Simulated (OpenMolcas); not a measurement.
**Multiconfigurational calculation, with input and output: Cr⁴⁺**

System: Cr⁴⁺, among 6 point charges of −1.5 e at 1.79 Å, tetragonal octahedron (D4h), axial distortion 0.82, whose field is part of the energies.
Method: state-averaged CASSCF, active space 2 electrons in the shell 3d, basis ANO-RCC-VDZP, DKH2 scalar Hamiltonian, spin-orbit coupling by RASSI with atomic mean-field integrals (OpenMolcas).

**Input file**
```
&GATEWAY
Coord
1

Cr 0.0 0.0 0.0
Basis=ANO-RCC-VDZP
Group=XYZ
NoMove
AngMom=0.0 0.0 0.0
AMFI
XField
3 Angstrom 0
1.790000 0.000000 0.000000 -1.500000
0.000000 1.790000 0.000000 -1.500000
0.000000 0.000000 1.467800 -1.500000
&SEWARD
&RASSCF
FileOrb=start.orb
Symmetry=1
Spin=3
nActEl=2 0 0
Inactive=3 6
Ras2=5 0
CIRoot=10 10 1
SDav=10
CIMx=300
Iter=120 100
PrWF=0.3
OrbListing=Nothing
MaxOrb=0
>>> COPY $Project.JobIph JOB001
&RASSCF
FileOrb=start.orb
Symmetry=1
Spin=1
nActEl=2 0 0
Inactive=3 6
Ras2=5 0
CIRoot=15 15 1
SDav=15
CIMx=300
Iter=120 100
PrWF=0.3
OrbListing=Nothing
MaxOrb=0
>>> COPY $Project.JobIph JOB002
&RASSI
NrOfJobIphs=2 10 15
1 2 3 4 5 6 7 8 9 10
1 2 3 4 5 6 7 8 9 10 11 12 13 14 15
IphNames
JOB001
JOB002
EJob
SpinOrbit
DIPRint=1.0
SOCoupling=1000.0
Subsets=2
Property=9
'ANGMOM' 1 'ANGMOM' 2 'ANGMOM' 3 'MLTPL  1' 1 'MLTPL  1' 2 'MLTPL  1' 3
'AMFI' 1 'AMFI' 2 'AMFI' 3
SOProperty=3
'ANGMOM' 1 'ANGMOM' 2 'ANGMOM' 3
```

The file start.orb holds starting orbitals from an earlier step. A driver script formed the levels outside the program, from RASSI's spin-orbit matrix and the active-space energies, averaged over the components of each term or state.

Launched with:
```bash
OMP_NUM_THREADS=1 MOLCAS_MEM=1689 MOLCAS_PROJECT=a pymolcas a.inp > a.log  # once for each step of the input, in one work folder
```

**Output (extracts)**
```
--- SEWARD ---
Basis set label: CR.ANO-RCC...5S4P2D1F.

      Electronic valence basis set:
      ------------------
      Associated Effective Charge  24.000000 au
      Associated Actual Charge     24.000000 au
      Nuclear Model: Point charge

      Shell  nPrim  nBasis  Cartesian Spherical Contaminant
         s      21       5        X
         p      15       4        X
         d      10       2                 X
         f       6       1                 X
                  Relativistic Douglas-Kroll-Hess integrals:
                    - DKH order of Hamiltonian: 2
                    - DKH order of Properties : 0
                  Atomic mean-field integrals
--- RASSCF ---
Wave function specifications:
      -----------------------------

      Number of closed shell electrons          18
      Number of electrons in active shells       2
      Max number of holes in RAS1 space          0
      Max nr of electrons in RAS3 space          0
      Number of inactive orbitals                9
      Number of active orbitals                  5
      Number of secondary orbitals              20
      Spin quantum number                      1.0
      State symmetry                             1
Orbital specifications:
      -----------------------

      Symmetry species                           1   2
                                                ag  au
      Frozen orbitals                            0   0
      Inactive orbitals                          3   6
      Active orbitals                            5   0
      RAS1 orbitals                              0   0
      RAS2 orbitals                              5   0
      RAS3 orbitals                              0   0
      Secondary orbitals                         7  13
      Deleted orbitals                           0   0
      Number of basis functions                 15  19
      Number of CSFs                            10
      Number of root(s) required                10
      Iter CI   SX   CI       RASSCF       Energy    max ROT     max BLB   max BLB  Level Ln srch  Step   QN
          iter iter root      energy       change     param      element    value   shift minimum  type update
 Nr of preliminary CI iterations:   1
      Total energies have been shifted. Add                -1000.00 au
        1   1    7    0   -56.97474301    0.00E+00   3.07E-01*   6  12 2 -6.33E-01*  0.02   0.00    SX    NO
        2   1    7    0   -57.38741670   -4.13E-01*  3.57E-02    4  10 2  1.79E-01*  0.29   0.00    SX    NO
        3   1    6    0   -57.39949209   -1.21E-02* -1.66E-02    6  12 2 -1.94E-02*  0.22   0.00    SX    NO
        4   1    6    0   -57.40010483   -6.13E-04*  3.57E-03    4  10 2  9.28E-03*  0.24   0.00    SX    NO
        5   1    5    0   -57.40015084   -4.60E-05* -9.77E-04    6  12 2 -2.09E-03*  0.24   0.78    QN   YES
        6   1    4    0   -57.40015479   -3.94E-06*  1.37E-04    6   9 2  6.34E-05   0.24   1.01    QN   YES
        7   1    4    0   -57.40015480   -6.83E-09   3.66E-05    4  10 2  1.99E-05   0.24   0.87    QN   YES
      Convergence after  7 iterations
        8   1    4    0   -57.40015480   -5.90E-10   3.66E-05    6  12 2 -2.20E-06   0.24   0.87    QN   YES
      Natural orbitals and occupation numbers for root  1
      sym 1:   0.871685   0.871685   0.000000   0.128315   0.128315
      Natural orbitals and occupation numbers for root  2
      sym 1:   0.871685   0.128315  -0.000000   0.871685   0.128315
      Natural orbitals and occupation numbers for root  3
      sym 1:   0.685290   0.314710  -0.000000   0.685290   0.314710
::    RASSCF root number  1 Total energy:  -1057.44987580
::    RASSCF root number  2 Total energy:  -1057.44987580
::    RASSCF root number  3 Total energy:  -1057.43944375
::    RASSCF root number  4 Total energy:  -1057.42637499
::    RASSCF root number  5 Total energy:  -1057.42637499
::    RASSCF root number  6 Total energy:  -1057.41320398
::    RASSCF root number  7 Total energy:  -1057.39296097
::    RASSCF root number  8 Total energy:  -1057.36560500
::    RASSCF root number  9 Total energy:  -1057.31891634
::    RASSCF root number 10 Total energy:  -1057.31891634
--- RASSCF ---
Wave function specifications:
      -----------------------------

      Number of closed shell electrons          18
      Number of electrons in active shells       2
      Max number of holes in RAS1 space          0
      Max nr of electrons in RAS3 space          0
      Number of inactive orbitals                9
      Number of active orbitals                  5
      Number of secondary orbitals              20
      Spin quantum number                      0.0
      State symmetry                             1
Orbital specifications:
      -----------------------

      Symmetry species                           1   2
                                                ag  au
      Frozen orbitals                            0   0
      Inactive orbitals                          3   6
      Active orbitals                            5   0
      RAS1 orbitals                              0   0
      RAS2 orbitals                              5   0
      RAS3 orbitals                              0   0
      Secondary orbitals                         7  13
      Deleted orbitals                           0   0
      Number of basis functions                 15  19
      Number of CSFs                            15
      Number of root(s) required                15
      Iter CI   SX   CI       RASSCF       Energy    max ROT     max BLB   max BLB  Level Ln srch  Step   QN
          iter iter root      energy       change     param      element    value   shift minimum  type update
 Nr of preliminary CI iterations:   1
      Total energies have been shifted. Add                -1000.00 au
        1   1    5    0   -57.31574007    0.00E+00   1.70E-02    7  14 1 -8.67E-03*  0.23   0.00    SX    NO
        2   1    6    0   -57.31637996   -6.40E-04*  1.56E-03    4  11 2 -8.15E-03*  0.22   0.00    SX    NO
        3   1    5    0   -57.31640968   -2.97E-05* -9.18E-04    4  11 2  1.20E-03*  0.22   0.00    SX    NO
        4   1    5    0   -57.31641170   -2.02E-06* -1.92E-04    6  12 2 -5.07E-04*  0.22   0.00    SX    NO
        5   1    4    0   -57.31641185   -1.56E-07* -5.14E-05    5  10 2  1.23E-04*  0.22   0.78    QN   YES
        6   1    3    0   -57.31641187   -1.38E-08*  1.51E-06    3  10 1 -3.42E-06   0.22   1.01    QN   YES
        7   1    2    0   -57.31641187   -1.34E-11   2.28E-07    3  10 1 -6.29E-07   0.22   1.33    QN   YES
      Convergence after  7 iterations
        8   1    2    0   -57.31641187    1.14E-12   2.28E-07    5  10 2  5.31E-08   0.22   1.33    QN   YES
      Natural orbitals and occupation numbers for root  1
      sym 1:   0.183515   1.527803   0.054225   0.183515   0.050942
      Natural orbitals and occupation numbers for root  2
      sym 1:   0.762236   0.762236  -0.000000   0.237764   0.237764
      Natural orbitals and occupation numbers for root  3
      sym 1:   0.237764   0.762236  -0.000000   0.762236   0.237764
::    RASSCF root number  1 Total energy:  -1057.37752919
::    RASSCF root number  2 Total energy:  -1057.37299619
::    RASSCF root number  3 Total energy:  -1057.37299619
::    RASSCF root number  4 Total energy:  -1057.35411271
::    RASSCF root number  5 Total energy:  -1057.34893923
::    RASSCF root number  6 Total energy:  -1057.34635356
::    RASSCF root number  7 Total energy:  -1057.33687959
::    RASSCF root number  8 Total energy:  -1057.33161738
::    RASSCF root number  9 Total energy:  -1057.33161738
::    RASSCF root number 10 Total energy:  -1057.31095850
::    RASSCF root number 11 Total energy:  -1057.29438551
::    RASSCF root number 12 Total energy:  -1057.28062913
::    RASSCF root number 13 Total energy:  -1057.28062913
::    RASSCF root number 14 Total energy:  -1057.27133366
::    RASSCF root number 15 Total energy:  -1057.13520062
--- RASSI ---
SPIN-FREE ENERGIES:
  (Shifted by EMIN (a.u.) =      -1057.4498757999)

 SF State       Relative EMIN(au)   Rel lowest level(eV)    D:o, cm**(-1)      L_eff

     1             0.0000000000        0.0000000000              0.0000         3.0
     2             0.0000000000        0.0000000000              0.0000         3.0
     3             0.0104320499        0.2838705398           2289.5703         3.0
     4             0.0235008076        0.6394895538           5157.8311         2.9
     5             0.0235008076        0.6394895538           5157.8311         2.9
     6             0.0366718194        0.9978910428           8048.5341         3.0
     7             0.0569148323        1.5487314835          12491.3618         3.0
    11             0.0723466144        1.9686516675          15878.2465         2.8
    12             0.0768796097        2.0920007545          16873.1240         2.3
    13             0.0768796097        2.0920007545          16873.1240         2.3
     8             0.0842707972        2.2931252124          18495.3022         1.1
    14             0.0957630898        2.6058464241          21017.5688         2.1
    15             0.1009365671        2.7466239125          22153.0158         2.4
    16             0.1035222429        2.8169837355          22720.5061         4.0
    17             0.1129962095        3.0747835011          24799.8014         3.7
    18             0.1182584179        3.2179754852          25954.7227         3.9
    19             0.1182584179        3.2179754852          25954.7227         3.9
     9             0.1309594629        3.5635885274          28742.2798         1.2
    10             0.1309594629        3.5635885274          28742.2798         1.2
    20             0.1389172964        3.7801322073          30488.8224         3.9
    21             0.1554902922        4.2311063988          34126.1746         3.7
    22             0.1692466653        4.6054363808          37145.3495         3.9
    23             0.1692466653        4.6054363808          37145.3495         3.9
    24             0.1785421396        4.8583791213          39185.4703         3.6
    25             0.3146751752        8.5627477344          69063.2181         0.8
     Dipole printing threshold changed to   1.00000000E+00
Eigenvalues of complex Hamiltonian:
   -----------------------------------
  (Shifted by EMIN (a.u.) =      -1057.4498757999)

 SO State       Relative EMIN(au)   Rel lowest level(eV)    D:o, cm**(-1)     J-value

     1            -0.0019005382        0.0000000000              0.0000         1.7
     2            -0.0018189237        0.0022208436             17.9123         1.8
     3            -0.0001212620        0.0484165714            390.5060         2.0
     4            -0.0001212620        0.0484165714            390.5060         2.0
     5             0.0014592542        0.0914246066            737.3892         1.8
     6             0.0016397461        0.0963360431            777.0026         1.9
     7             0.0101422721        0.3277015621           2643.0913         3.0
     8             0.0102679971        0.3311227129           2670.6848         3.0
     9             0.0102679971        0.3311227129           2670.6848         3.0
    10             0.0233453689        0.6869761292           5540.8362         2.7
    11             0.0235347559        0.6921296124           5582.4018         2.9
    12             0.0235347559        0.6921296124           5582.4018         2.9
    13             0.0236174090        0.6943787158           5600.5420         2.7
    14             0.0236777024        0.6960193845           5613.7749         2.7
    15             0.0237212753        0.6972050630           5623.3381         3.0
    16             0.0366092824        1.0479056029           8451.9287         2.6
    17             0.0366092824        1.0479056029           8451.9287         2.6
    18             0.0368184248        1.0535966565           8497.8301         2.8
    19             0.0570118749        1.6030884279          12929.7802         2.8
    20             0.0570476903        1.6040630133          12937.6407         2.6
    21             0.0570476903        1.6040630133          12937.6407         2.6
    22             0.0722255854        2.0170745797          16268.8036         2.1
    23             0.0766940740        2.1386683498          17249.5235         2.0
    24             0.0766940740        2.1386683498          17249.5235         2.0
    25             0.0843722233        2.3476014343          18934.6825         1.6
    26             0.0845406045        2.3521833197          18971.6379         1.4
    27             0.0845406045        2.3521833197          18971.6379         1.4
    28             0.0956962310        2.6557433813          21420.0149         1.2
    29             0.1008118181        2.7949455978          22542.7565         1.7
    30             0.1035455606        2.8693345214          23142.7437         1.6
    31             0.1130080337        3.1268215311          25219.5164         1.9
    32             0.1182937122        3.2706521717          26379.5888         2.8
    33             0.1182937122        3.2706521717          26379.5888         2.8
    34             0.1302063070        3.5948103895          28994.1011         1.2
    35             0.1302306973        3.5954740838          28999.4542         1.2
    36             0.1309945223        3.6162588195          29167.0944         1.5
    37             0.1309945223        3.6162588195          29167.0944         1.5
    38             0.1318408856        3.6392895386          29352.8497         1.2
    39             0.1318599469        3.6398082249          29357.0332         1.2
    40             0.1389535429        3.8328348039          30913.8975         3.4
    41             0.1555371259        4.2840970867          34553.5733         3.2
Weights of the five most important spin-orbit-free states for each spin-orbit state.

 SO State  Total energy (au)           Spin-free states, spin, and weights
 -------------------------------------------------------------------------------------------------------
    1        -0.001901       2 1.0  0.4977    1 1.0  0.4977    6 1.0  0.0024    5 1.0  0.0010    4 1.0  0.0010
    2        -0.001819       2 1.0  0.4986    1 1.0  0.4986    5 1.0  0.0011    4 1.0  0.0011   14 0.0  0.0004
    3        -0.000121       2 1.0  0.7809    1 1.0  0.2121    3 1.0  0.0054    6 1.0  0.0014   12 0.0  0.0001
    4        -0.000121       1 1.0  0.7809    2 1.0  0.2121    3 1.0  0.0054    6 1.0  0.0014   13 0.0  0.0001
    5         0.001459       1 1.0  0.4878    2 1.0  0.4878    3 1.0  0.0193    5 1.0  0.0023    4 1.0  0.0023
    6         0.001640       1 1.0  0.4985    2 1.0  0.4985    5 1.0  0.0014    4 1.0  0.0014   16 0.0  0.0002
    7         0.010142       3 1.0  0.9507    4 1.0  0.0131    5 1.0  0.0131    2 1.0  0.0111    1 1.0  0.0111
    8         0.010268       3 1.0  0.9788    5 1.0  0.0078    4 1.0  0.0078    1 1.0  0.0027    2 1.0  0.0027
    9         0.010268       3 1.0  0.9788    4 1.0  0.0078    5 1.0  0.0078    2 1.0  0.0027    1 1.0  0.0027
   10         0.023345       4 1.0  0.4985    5 1.0  0.4985    2 1.0  0.0014    1 1.0  0.0014   16 0.0  0.0001
   11         0.023535       5 1.0  0.9774    3 1.0  0.0158    6 1.0  0.0034    7 1.0  0.0022   13 0.0  0.0006
   12         0.023535       4 1.0  0.9774    3 1.0  0.0158    6 1.0  0.0034    7 1.0  0.0022   12 0.0  0.0006
```

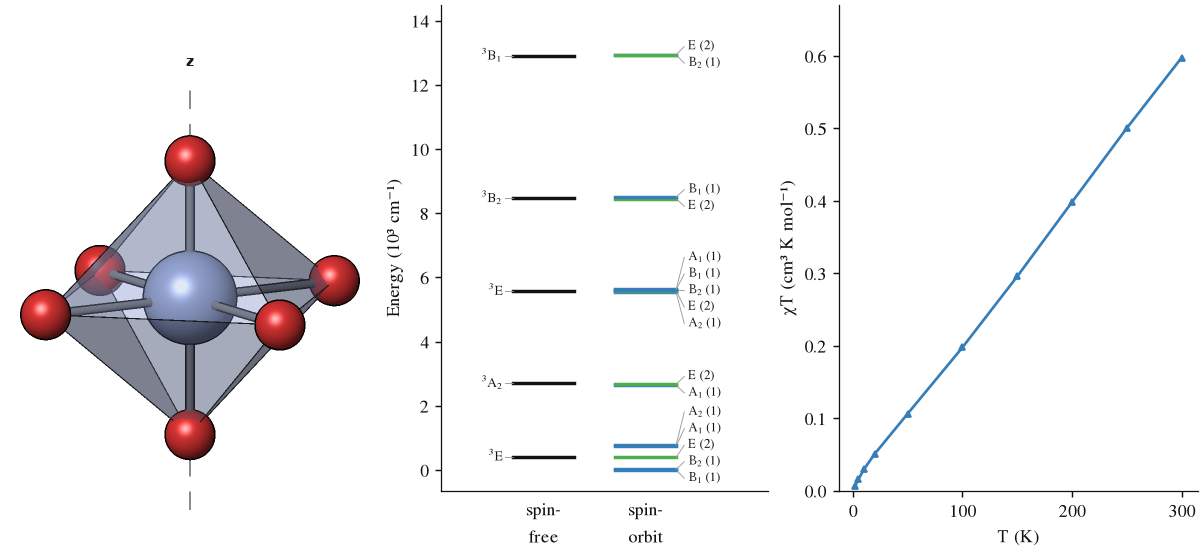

*Cr⁴⁺ (3d²) among 6 point charges of −1.5 e at 1.79 Å, arranged as: tetragonal octahedron (D4h), axial distortion 0.82, with its levels and susceptibility. Labels give the representation in O, Td, D4 or D3 as the site allows (double group for half-integer spin) where it could be assigned and, in brackets, the degeneracy; spin-free states, where drawn, share the zero of the spin-orbit levels. Powder susceptibility by Van Vleck's formula.*

The ground level is B₁, non-degenerate, 100 % from states of spin multiplicity 3. The next level lies at 18 cm⁻¹ (B₂). The lowest spin-free state is ³E, from the free-ion F term; of the same spin there follow at 2,290 cm⁻¹ (³A₂), 5,160 cm⁻¹ (³E) and 8,050 cm⁻¹ (³B₂) above it. χT is 0.00625 cm³ K mol⁻¹ at 2 K and 0.598 at 300 K, an effective moment of 2.19 μB.

**Key numbers**

- outcome: converged
- energy of the lowest spin-free term: −1057.44988 hartree
- energy of the lowest spin-orbit level: −1057.45178 hartree
- largest spread among components of a term: 0.0 cm⁻¹
- hardware: 1 thread of AMD EPYC (Zen 3), 200 GiB of memory available, shared host
- wall time: 8.7 s

**Notes**

Without dynamic correlation the splittings between terms come out too large, often by 20 to 50 %. Caveats: point charges lack covalency, field too small at true ligand charges.
